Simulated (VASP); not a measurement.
# Neighbours in V₂CuO₆, shell by shell

V₂CuO₆ (space group P1̄, No. 2); a = 3.583 Å, b = 4.887 Å, c = 6.670 Å, α = 76.1°, β = 86.7° and γ = 73.2°. This is the relaxed structure, by r²SCAN in VASP.

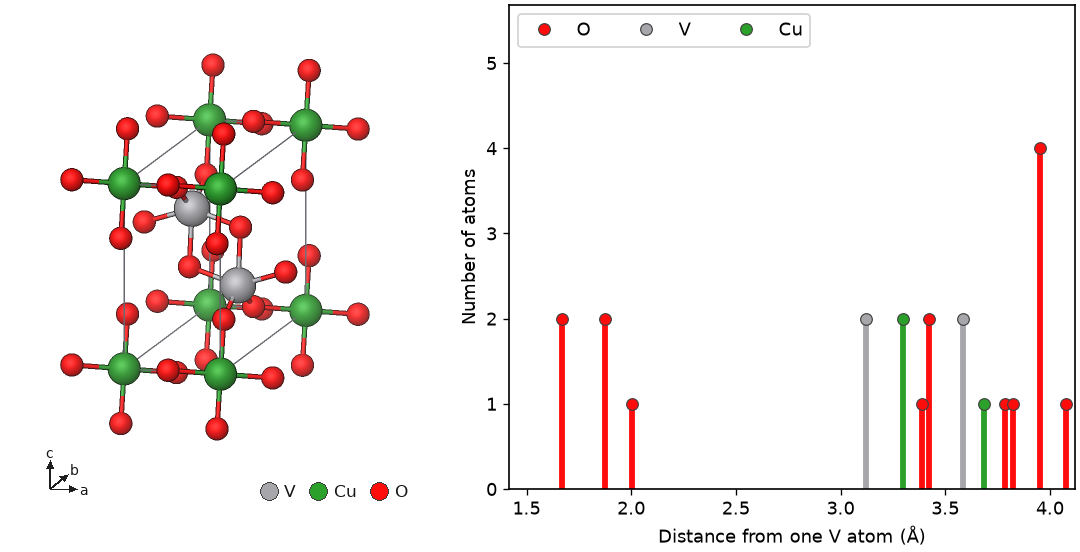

Counting outward from one V, the atoms come in shells: 2 O at 1.67 Å, 2 O at 1.88 Å, 1 O at 2.00 Å and 2 V at 3.12 Å. These are the distances at which a pair distribution function of the crystal peaks. The nearest other V atoms lie 3.12 Å away, 1.87 times as far as the first shell.

| distance (Å) | element | atoms |
| --- | --- | --- |
| 1.667 | O | 2 |
| 1.877 | O | 2 |
| 2.004 | O | 1 |
| 3.121 | V | 2 |
| 3.297 | Cu | 2 |
| 3.391 | O | 1 |
| 3.420 | O | 2 |
| 3.583 | V | 2 |
| 3.686 | Cu | 1 |
| 3.784 | O | 1 |
| 3.823 | O | 1 |
| 3.952 | O | 4 |
| 4.078 | O | 1 |

Measured cost: 70 min on 8 MPI ranks of Intel Xeon 6975P-C (Granite Rapids), shared host (VASP, cell relaxation, r2SCAN, spin-polarised, V2CuO6, 9 atoms, k-mesh 6×5×4, cutoff 520 eV).
